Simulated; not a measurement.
## Sr$_{3}$Ti$_{3}$Si$_{10}$O$_{9}$: geometry relaxation (part 1 of 5)

Sr$_{3}$Ti$_{3}$Si$_{10}$O$_{9}$ (interface cell, 25 atoms in the cell), computed with DFT PBE, scalar-relativistic, plane waves, PAW, no spin polarisation.

The structure derives from a Materials Project entry. It belongs to a series of runs on one base structure; here: film shifted by (0.5, 0.5) in the plane. Figures and captions count atoms from 1; the log counts them from 0 in places.

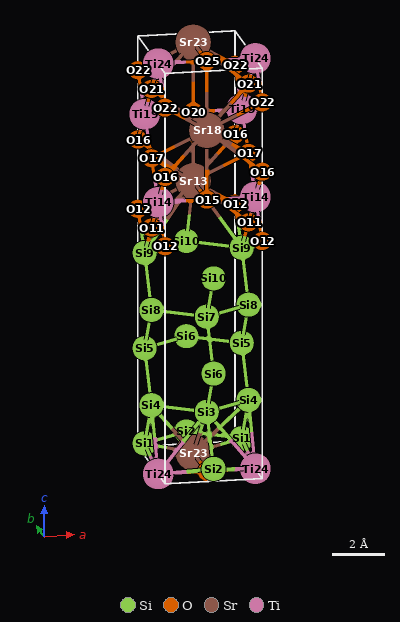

The input geometry (ball-and-stick view of the cell of the calculation, seen slightly off an axis; atoms are numbered from 1 in the order of the input).

## Input file
```yaml
crystal:
  lattice:
    - [3.8679403894, 0.0, 0.0]
    - [0.0, 5.4700937572, 0.0]
    - [0.0, 0.0, 16.6634687689]
  atoms:
    - { symbol: Si, position: [0.0, -0.25, 0.0300057573] }
    - { symbol: Si, position: [-0.5, 0.0, 0.0300057573] }
    - { symbol: Si, position: [-0.5, -0.75, 0.146066238] }
    - { symbol: Si, position: [-1.0, -0.5, 0.146066238] }
    - { symbol: Si, position: [-1.0, -1.25, 0.2621267186] }
    - { symbol: Si, position: [-1.5, -1.0, 0.2621267186] }
    - { symbol: Si, position: [-1.5, -1.75, 0.3781871993] }
    - { symbol: Si, position: [-2.0, -1.5, 0.3781871993] }
    - { symbol: Si, position: [-2.0, -2.25, 0.4942476799] }
    - { symbol: Si, position: [-2.5, -2.0, 0.4942476799] }
    - { symbol: O, position: [-2.0, -1.5, 0.5788639156] }
    - { symbol: O, position: [-2.0, -2.0, 0.5788639156] }
    - { symbol: Sr, position: [-2.5, -2.2499984677, 0.6633311785] }
    - { symbol: Ti, position: [-2.0, -1.7499984677, 0.6633311785] }
    - { symbol: O, position: [-2.5, -1.7499984677, 0.6633311785] }
    - { symbol: O, position: [-2.0, -1.9999969354, 0.7477984415] }
    - { symbol: O, position: [-2.0, -2.4999969354, 0.7477984415] }
    - { symbol: Sr, position: [-2.5, -2.7499954031, 0.8322657044] }
    - { symbol: Ti, position: [-2.0, -2.2499954031, 0.8322657044] }
    - { symbol: O, position: [-2.5, -2.2499954031, 0.8322657044] }
    - { symbol: O, position: [-2.0, -2.4999938708, 0.9167329674] }
    - { symbol: O, position: [-2.0, -2.9999938708, 0.9167329674] }
    - { symbol: Sr, position: [-2.5, -3.2499923385, 1.0012002303] }
    - { symbol: Ti, position: [-2.0, -2.7499923385, 1.0012002303] }
    - { symbol: O, position: [-2.5, -2.7499923385, 1.0012002303] }
basis:
  ecutwfc: 420
kpoints:
  mp_grid: { grid: [7, 5, 2] }
hamiltonian:
  xc: pbe
scf:
  occupations: { method: gaussian, width: 0.05 }
output:
  forces: true
  stress: true
  eigenvalues: true
  populations: true
  write_density: true
  write_potential: true
  elf: true
  volumetric_format: npy
relax:
  adjacent_minimum: "off"
  f_tol: 0.02
  max_steps: 70
  cell: { fix: [a, b, gamma, alpha, beta], stress_tol: 0.15 }
```

Run on 8 threads of Arm Neoverse N1, 24 GiB of memory available, shared host.

Launched with:
```bash
dft run input.yaml --threads 8 --pin off --max-ram 20480MiB --backend cpu --events-out ev --progress --plain --runs-dir out
```

## The program's output
```
Engine: dft, aarch64-unknown-linux-gnu
Pseudopotentials: kind: paw
Pseudopotential: Si, paw, valence charge 4, recommended cutoff 420 eV (normal), Si.paw
Pseudopotential: O, paw, valence charge 6, recommended cutoff 420 eV (normal), O.paw
Pseudopotential: Sr, paw, valence charge 10, recommended cutoff 420 eV (normal), Sr.paw
Pseudopotential: Ti, paw, valence charge 12, recommended cutoff 420 eV (normal), Ti.paw
Functional definition: PBE
  parameter kappa = 0.804
  parameter beta = 0.06672455060314922
  exchange = pbe_x(kappa = kappa, mu = beta*pi^2/3)
  correlation = pbe_c(beta = beta)
Crystal: 25 atoms, lattice volume = 352.566 Å³
Basis set: ecut = 420 eV, 6893 PW (Γ), exchange–correlation on 54×80×240 points (8 copies of the dense FFT grid, shifted against one another)
Bands: 105, of which v1, the nominal top of the filled ones, is band 80 counted from 1 (79 counted from 0)
Symmetry: 2 space group operations
Space group: Pm (ITA 6), of the structure as read, at distance tolerance 7.1e-5 Å
k-points: 24 of 70 (time reversal used)
Non-local potential: Si, projectors of the file, l = 0: 2, l = 1: 2, l = 2: 2
Non-local potential: O, projectors of the file, l = 0: 2, l = 1: 2, l = 2: 1
Non-local potential: Sr, projectors of the file, l = 0: 3, l = 1: 2, l = 2: 2
Non-local potential: Ti, projectors of the file, l = 0: 3, l = 1: 2, l = 2: 3, l = 3: 1
PAW form: soft (Blöchl's): semilocal exchange-correlation on the pseudo side does not see the compensation charge
PAW one-centre angular grid: Si, 110 points (default); XC on 64 Gauss nodes
PAW one-centre angular grid: O, 110 points (default); XC on 64 Gauss nodes
PAW one-centre angular grid: Sr, 110 points (default); XC on 64 Gauss nodes
PAW one-centre angular grid: Ti, 590 points (default); XC on 64 Gauss nodes
Initial density: superposition of atomic densities (neutral atoms: chi_scale 0, normalization atom), corrected by the library's trained network
Initial wavefunctions: pseudopotential atomic-orbital guess
Functional: x = pbe(κ = 0.804, μ = 0.2195149727645171), c = pbe(β = 0.06672455060314922)
SCF iter   1: F=—  HF=-29588.383913 eV  |F-HF|=—  |Δ(HF+E_count)|=         —  Δρ=8.73e-2  dr2=2.70e2  ethr=1.77e-3  ⟨swp⟩=11.0  Hψ=16995  notcnv=0  defer=139
preconditioner: auto → Kerker (q_TF=auto, 2.392 Å⁻¹)  [metal: Δε(μ)=0.014 eV  Ē_g=10.361 eV  σ=0.050 eV  W_gap=0.16  n_scr=86 (ndim 8)  ℏωp=22.0 eV  f_vac=0.006  D(μ)=7.21/eV (n_scr^D=38)]
SCF iter   2: F=—  HF=-29580.573422 eV  |F-HF|=—  |Δ(HF+E_count)|=    7.81e0  Δρ=5.02e-2  dr2=9.79e1  ethr=1.77e-3  ⟨swp⟩=4.0  Hψ=5179  notcnv=0  defer=410
SCF iter   3: F=—  HF=-29577.683064 eV  |F-HF|=—  |Δ(HF+E_count)|=    2.89e0  Δρ=1.59e-2  dr2=7.32e0  ethr=1.77e-3  ⟨swp⟩=4.1  Hψ=5404  notcnv=0  defer=401
SCF iter   4: F=—  HF=-29577.304542 eV  |F-HF|=—  |Δ(HF+E_count)|=   3.79e-1  Δρ=6.85e-3  dr2=3.20e0  ethr=1.77e-3  ⟨swp⟩=2.3  Hψ=2810  notcnv=0  defer=422
SCF iter   5: F=—  HF=-29577.138893 eV  |F-HF|=—  |Δ(HF+E_count)|=   1.66e-1  Δρ=3.41e-3  dr2=4.66e-1  ethr=1.77e-3  ⟨swp⟩=2.1  Hψ=2468  notcnv=0  defer=417
SCF iter   6: F=—  HF=-29577.105145 eV  |F-HF|=—  |Δ(HF+E_count)|=   3.37e-2  Δρ=1.73e-3  dr2=1.57e-1  ethr=2.91e-4  ⟨swp⟩=2.5  Hψ=2938  notcnv=0  defer=420
SCF iter   7: F=—  HF=-29577.093721 eV  |F-HF|=—  |Δ(HF+E_count)|=   1.14e-2  Δρ=7.80e-4  dr2=3.12e-2  ethr=9.79e-5  ⟨swp⟩=1.9  Hψ=2184  notcnv=0  defer=420
SCF iter   8: F=—  HF=-29577.090844 eV  |F-HF|=—  |Δ(HF+E_count)|=   2.88e-3  Δρ=4.58e-4  dr2=8.69e-3  ethr=1.95e-5  ⟨swp⟩=1.7  Hψ=2327  notcnv=0  defer=420
SCF iter   9: F=—  HF=-29577.090062 eV  |F-HF|=—  |Δ(HF+E_count)|=   7.81e-4  Δρ=2.81e-4  dr2=2.18e-3  ethr=5.43e-6  ⟨swp⟩=2.2  Hψ=2663  notcnv=0  defer=420
SCF iter  10: F=—  HF=-29577.089855 eV  |F-HF|=—  |Δ(HF+E_count)|=   2.08e-4  Δρ=1.50e-4  dr2=7.13e-4  ethr=1.36e-6  ⟨swp⟩=2.4  Hψ=2978  notcnv=0  defer=420
SCF iter  11: F=—  HF=-29577.089804 eV  |F-HF|=—  |Δ(HF+E_count)|=   5.05e-5  Δρ=6.65e-5  dr2=1.30e-4  ethr=4.45e-7  ⟨swp⟩=1.9  Hψ=2431  notcnv=0  defer=420
SCF iter  12: F=—  HF=-29577.089783 eV  |F-HF|=—  |Δ(HF+E_count)|=   2.12e-5  Δρ=3.95e-5  dr2=2.08e-5  ethr=8.10e-8  ⟨swp⟩=2.0  Hψ=2730  notcnv=0  defer=420
SCF iter  13: F=—  HF=-29577.089893 eV  |F-HF|=—  |Δ(HF+E_count)|=   1.11e-4  Δρ=2.02e-5  dr2=4.59e-6  ethr=1.30e-8  ⟨swp⟩=2.0  Hψ=4379  notcnv=0  defer=420
SCF iter  14: F=—  HF=-29577.089893 eV  |F-HF|=—  |Δ(HF+E_count)|=   1.93e-7  Δρ=8.19e-6  dr2=5.31e-7  ethr=2.87e-9  ⟨swp⟩=2.0  Hψ=2758  notcnv=0  defer=420
SCF iter  15: F=—  HF=-29577.089893 eV  |F-HF|=—  |Δ(HF+E_count)|=   2.93e-8  Δρ=3.98e-6  dr2=1.20e-7  ethr=3.32e-10  ⟨swp⟩=2.0  Hψ=3116  notcnv=0  defer=420
SCF iter  16: F=-29577.089893 eV  HF=-29577.089893 eV  |F-HF|=1.20e-8  |Δ(HF+E_count)|=  4.77e-10  Δρ=1.51e-6  dr2=2.03e-8  ethr=6.25e-11  ⟨swp⟩=22.8  Hψ=23867  notcnv=0
SCF 1 converged in 16 iterations: F = -29577.089893 eV  dr2 = 2.03e-8
  greatest PAW one-centre occupation: 0.999 electrons in one spin orbital (limit 2), on the Ti atom at site 13 (counted from 0), in its partial waves of l = 0
relax step   1: F+E_penalty+E_count = -29577.08989324 eV  Δ(F+E_penalty+E_count) = +0.000e0 eV  max|allowed force component| = 6.868e1 eV/Å  Δτ_max = 0.0000 Å  P = +30.344 GPa  Ω = 352.566 Å³  fix = [a, b, alpha, beta, gamma]  reactions: a +28.524, b +51.185 GPa; alpha -14.528 GPa/rad  (16 SCF iters, dr2 threshold 1.00e-7 eV, accepted)
Crystal: 25 atoms, lattice volume = 353.257 Å³
Initial density: handed on by an earlier stage of this run
Initial wavefunctions: those handed on with the density
SCF iter   1: F=—  HF=-29592.240970 eV  |F-HF|=—  |Δ(HF+E_count)|=         —  Δρ=2.54e-2  dr2=5.54e0  ethr=3.10e-3  ⟨swp⟩=5.8  Hψ=9749  notcnv=0  defer=84
preconditioner: auto → Kerker (q_TF=auto, 2.391 Å⁻¹)  [metal: Δε(μ)=0.052 eV  Ē_g=10.707 eV  σ=0.050 eV  W_gap=0.49  n_scr=86 (ndim 8)  ℏωp=22.4 eV  f_vac=0.004  D(μ)=6.09/eV (n_scr^D=28)]
SCF iter   2: F=—  HF=-29591.579016 eV  |F-HF|=—  |Δ(HF+E_count)|=   6.62e-1  Δρ=1.09e-2  dr2=8.70e-1  ethr=3.10e-3  ⟨swp⟩=2.0  Hψ=3008  notcnv=0  defer=208
SCF iter   3: F=—  HF=-29591.421872 eV  |F-HF|=—  |Δ(HF+E_count)|=   1.57e-1  Δρ=2.87e-3  dr2=7.74e-2  ethr=5.44e-4  ⟨swp⟩=3.0  Hψ=3881  notcnv=0  defer=447
SCF iter   4: F=—  HF=-29591.410101 eV  |F-HF|=—  |Δ(HF+E_count)|=   1.18e-2  Δρ=9.52e-4  dr2=2.14e-2  ethr=4.84e-5  ⟨swp⟩=2.0  Hψ=3643  notcnv=0  defer=449
SCF iter   5: F=—  HF=-29591.407788 eV  |F-HF|=—  |Δ(HF+E_count)|=   2.31e-3  Δρ=3.77e-4  dr2=7.27e-3  ethr=1.34e-5  ⟨swp⟩=2.0  Hψ=3355  notcnv=0  defer=449
SCF iter   6: F=—  HF=-29591.407338 eV  |F-HF|=—  |Δ(HF+E_count)|=   4.50e-4  Δρ=1.71e-4  dr2=2.58e-3  ethr=4.55e-6  ⟨swp⟩=1.7  Hψ=2094  notcnv=0  defer=449
SCF iter   7: F=—  HF=-29591.407137 eV  |F-HF|=—  |Δ(HF+E_count)|=   2.02e-4  Δρ=1.37e-4  dr2=5.98e-4  ethr=1.61e-6  ⟨swp⟩=2.0  Hψ=2129  notcnv=0  defer=449
SCF iter   8: F=—  HF=-29591.407105 eV  |F-HF|=—  |Δ(HF+E_count)|=   3.15e-5  Δρ=1.02e-4  dr2=1.06e-4  ethr=3.74e-7  ⟨swp⟩=2.2  Hψ=3086  notcnv=0  defer=449
SCF iter   9: F=—  HF=-29591.407092 eV  |F-HF|=—  |Δ(HF+E_count)|=   1.30e-5  Δρ=3.64e-5  dr2=1.93e-5  ethr=6.64e-8  ⟨swp⟩=2.0  Hψ=3340  notcnv=0  defer=449
SCF iter  10: F=—  HF=-29591.407091 eV  |F-HF|=—  |Δ(HF+E_count)|=   1.23e-6  Δρ=1.61e-5  dr2=3.23e-6  ethr=1.21e-8  ⟨swp⟩=2.0  Hψ=2934  notcnv=0  defer=449
SCF iter  11: F=-29591.407090 eV  HF=-29591.407091 eV  |F-HF|=6.46e-7  |Δ(HF+E_count)|=   2.06e-7  Δρ=7.97e-6  dr2=7.71e-7  ethr=1.56e-9  ⟨swp⟩=22.9  Hψ=26923  notcnv=0
SCF 2 converged in 11 iterations: F = -29591.407090 eV  dr2 = 7.71e-7
relax step   2: F+E_penalty+E_count = -29591.40709005 eV  Δ(F+E_penalty+E_count) = -1.432e1 eV  max|allowed force component| = 2.546e1 eV/Å  Δτ_max = 0.1953 Å  P = +21.892 GPa  Ω = 353.257 Å³  energy of the carried Pulay correction = -1.352e-3 eV  fix = [a, b, alpha, beta, gamma]  reactions: a +27.144, b +27.923 GPa; alpha -7.621 GPa/rad  (11 SCF iters, dr2 threshold 2.50e-6 eV, accepted)
[... from here on the SCF iterations and repeated set-up lines of each step are left out, up to the last step ...]
SCF 3 converged in 11 iterations: F = -29599.431326 eV  dr2 = 7.76e-7
relax step   3: F+E_penalty+E_count = -29599.43132630 eV  Δ(F+E_penalty+E_count) = -8.024e0 eV  max|allowed force component| = 1.454e1 eV/Å  Δτ_max = 0.1927 Å  P = +16.594 GPa  Ω = 356.569 Å³  energy of the carried Pulay correction = -7.789e-3 eV  fix = [a, b, alpha, beta, gamma]  reactions: a +20.725, b +18.698 GPa; alpha -7.117 GPa/rad  (11 SCF iters, dr2 threshold 2.50e-6 eV, accepted)
SCF 4 converged in 11 iterations: F = -29605.284240 eV  dr2 = 9.35e-7
relax step   4: F+E_penalty+E_count = -29605.28424018 eV  Δ(F+E_penalty+E_count) = -5.853e0 eV  max|allowed force component| = 1.005e1 eV/Å  Δτ_max = 0.1983 Å  P = +12.952 GPa  Ω = 359.366 Å³  energy of the carried Pulay correction = -1.318e-2 eV  fix = [a, b, alpha, beta, gamma]  reactions: a +16.175, b +12.238 GPa; alpha -5.741 GPa/rad  (11 SCF iters, dr2 threshold 2.50e-6 eV, accepted)
SCF 5 converged in 12 iterations: F = -29609.901785 eV  dr2 = 2.43e-6
relax step   5: F+E_penalty+E_count = -29609.90178499 eV  Δ(F+E_penalty+E_count) = -4.618e0 eV  max|allowed force component| = 7.344e0 eV/Å  Δτ_max = 0.2000 Å  P = +8.296 GPa  Ω = 368.098 Å³  energy of the carried Pulay correction = -2.974e-2 eV  fix = [a, b, alpha, beta, gamma]  reactions: a +10.984, b +5.359 GPa; alpha -4.436 GPa/rad  (12 SCF iters, dr2 threshold 2.50e-6 eV, accepted)
SCF 6 converged in 13 iterations: F = -29612.827245 eV  dr2 = 1.11e-6
relax step   6: F+E_penalty+E_count = -29612.82724483 eV  Δ(F+E_penalty+E_count) = -2.925e0 eV  max|allowed force component| = 2.550e0 eV/Å  Δτ_max = 0.1910 Å  P = +5.256 GPa  Ω = 374.795 Å³  energy of the carried Pulay correction = -4.217e-2 eV  fix = [a, b, alpha, beta, gamma]  reactions: a +7.391, b +2.297 GPa; alpha -3.069 GPa/rad  (13 SCF iters, dr2 threshold 2.50e-6 eV, accepted)
SCF 7 converged in 15 iterations: F = -29614.929078 eV  dr2 = 8.69e-7
relax step   7: F+E_penalty+E_count = -29614.92907833 eV  Δ(F+E_penalty+E_count) = -2.102e0 eV  max|allowed force component| = 1.807e0 eV/Å  Δτ_max = 0.2000 Å  P = +3.426 GPa  Ω = 381.886 Å³  energy of the carried Pulay correction = -5.508e-2 eV  fix = [a, b, alpha, beta, gamma]  reactions: a +4.699, b +1.086 GPa; alpha -2.923 GPa/rad  (15 SCF iters, dr2 threshold 2.50e-6 eV, accepted)
SCF 8 converged in 12 iterations: F = -29615.858353 eV  dr2 = 1.12e-6
relax step   8: F+E_penalty+E_count = -29615.85835254 eV  Δ(F+E_penalty+E_count) = -9.293e-1 eV  max|allowed force component| = 1.026e0 eV/Å  Δτ_max = 0.1925 Å  P = +2.075 GPa  Ω = 387.439 Å³  energy of the carried Pulay correction = -6.503e-2 eV  fix = [a, b, alpha, beta, gamma]  reactions: a +2.560, b +1.179 GPa; alpha -3.701 GPa/rad  (12 SCF iters, dr2 threshold 2.50e-6 eV, accepted)
SCF 9 converged in 9 iterations: F = -29616.333920 eV  dr2 = 1.01e-6
relax step   9: F+E_penalty+E_count = -29616.33391987 eV  Δ(F+E_penalty+E_count) = -4.756e-1 eV  max|allowed force component| = 4.162e-1 eV/Å  Δτ_max = 0.2000 Å  P = +1.595 GPa  Ω = 387.970 Å³  energy of the carried Pulay correction = -6.597e-2 eV  fix = [a, b, alpha, beta, gamma]  reactions: a +2.234, b +1.069 GPa; alpha -3.626 GPa/rad  (9 SCF iters, dr2 threshold 2.50e-6 eV, accepted)
SCF 10 converged in 11 iterations: F = -29616.434597 eV  dr2 = 2.04e-6
relax step  10: F+E_penalty+E_count = -29616.43459730 eV  Δ(F+E_penalty+E_count) = -1.007e-1 eV  max|allowed force component| = 5.913e-1 eV/Å  Δτ_max = 0.2000 Å  P = +0.417 GPa  Ω = 394.495 Å³  energy of the carried Pulay correction = -7.745e-2 eV  fix = [a, b, alpha, beta, gamma]  reactions: a +1.275, b +1.053 GPa; alpha -4.043 GPa/rad  (11 SCF iters, dr2 threshold 2.50e-6 eV, accepted)
SCF 11 converged in 12 iterations: F = -29616.569057 eV  dr2 = 7.77e-7
relax step  11: F+E_penalty+E_count = -29616.56905700 eV  Δ(F+E_penalty+E_count) = -1.345e-1 eV  max|allowed force component| = 5.121e-1 eV/Å  Δτ_max = 0.2000 Å  P = +1.555 GPa  Ω = 389.543 Å³  energy of the carried Pulay correction = -6.875e-2 eV  fix = [a, b, alpha, beta, gamma]  reactions: a +1.884, b +1.326 GPa; alpha -3.724 GPa/rad  (12 SCF iters, dr2 threshold 2.50e-6 eV, accepted)
SCF 12 converged in 11 iterations: F = -29616.612007 eV  dr2 = 4.93e-7
relax step  12: F+E_penalty+E_count = -29616.61200661 eV  Δ(F+E_penalty+E_count) = -4.295e-2 eV  max|allowed force component| = 4.919e-1 eV/Å  Δτ_max = 0.1441 Å  P = -0.089 GPa  Ω = 398.122 Å³  energy of the carried Pulay correction = -8.374e-2 eV  fix = [a, b, alpha, beta, gamma]  reactions: a +0.171, b +0.984 GPa; alpha -3.645 GPa/rad  (11 SCF iters, dr2 threshold 2.50e-6 eV, accepted)
SCF 13 converged in 9 iterations: F = -29616.661635 eV  dr2 = 2.62e-7
relax step  13: F+E_penalty+E_count = -29616.66163529 eV  Δ(F+E_penalty+E_count) = -4.963e-2 eV  max|allowed force component| = 2.346e-1 eV/Å  Δτ_max = 0.1446 Å  P = +1.080 GPa  Ω = 392.641 Å³  energy of the carried Pulay correction = -7.421e-2 eV  fix = [a, b, alpha, beta, gamma]  reactions: a +0.901, b +1.621 GPa; alpha -3.189 GPa/rad  (9 SCF iters, dr2 threshold 2.50e-6 eV, accepted)
SCF 14 converged in 8 iterations: F = -29616.676788 eV  dr2 = 1.99e-6
relax step  14: F+E_penalty+E_count = -29616.67678755 eV  Δ(F+E_penalty+E_count) = -1.515e-2 eV  max|allowed force component| = 1.035e-1 eV/Å  Δτ_max = 0.0576 Å  P = +0.550 GPa  Ω = 395.060 Å³  energy of the carried Pulay correction = -7.843e-2 eV  fix = [a, b, alpha, beta, gamma]  reactions: a +0.591, b +1.222 GPa; alpha -3.444 GPa/rad  (8 SCF iters, dr2 threshold 2.50e-6 eV, accepted)
SCF 15 converged in 8 iterations: F = -29616.680222 eV  dr2 = 3.97e-7
relax step  15: F+E_penalty+E_count = -29616.68022168 eV  Δ(F+E_penalty+E_count) = -3.434e-3 eV  max|allowed force component| = 5.920e-2 eV/Å  Δτ_max = 0.0172 Å  P = +0.581 GPa  Ω = 394.633 Å³  energy of the carried Pulay correction = -7.769e-2 eV  fix = [a, b, alpha, beta, gamma]  reactions: a +0.602, b +1.192 GPa; alpha -3.381 GPa/rad  (8 SCF iters, dr2 threshold 6.69e-7 eV, accepted)
SCF 16 converged in 10 iterations: F = -29616.680017 eV  dr2 = 7.69e-8
relax step  16: F+E_penalty+E_count = -29616.68001667 eV  Δ(F+E_penalty+E_count) = +2.050e-4 eV  max|allowed force component| = 4.216e-2 eV/Å  Δτ_max = 0.0271 Å  P = +0.542 GPa  Ω = 394.775 Å³  energy of the carried Pulay correction = -7.794e-2 eV  fix = [a, b, alpha, beta, gamma]  reactions: a +0.494, b +1.153 GPa; alpha -3.328 GPa/rad  (10 SCF iters, dr2 threshold 2.19e-7 eV, accepted)
SCF 17 converged in 9 iterations: F = -29616.680713 eV  dr2 = 7.97e-8
```

Time and hardware: the PBE cell relaxation behind this (25 atoms in its input) needed 17 min of wall time on 8 threads of Arm Neoverse N1. The machine was shared, and the program was a development build.
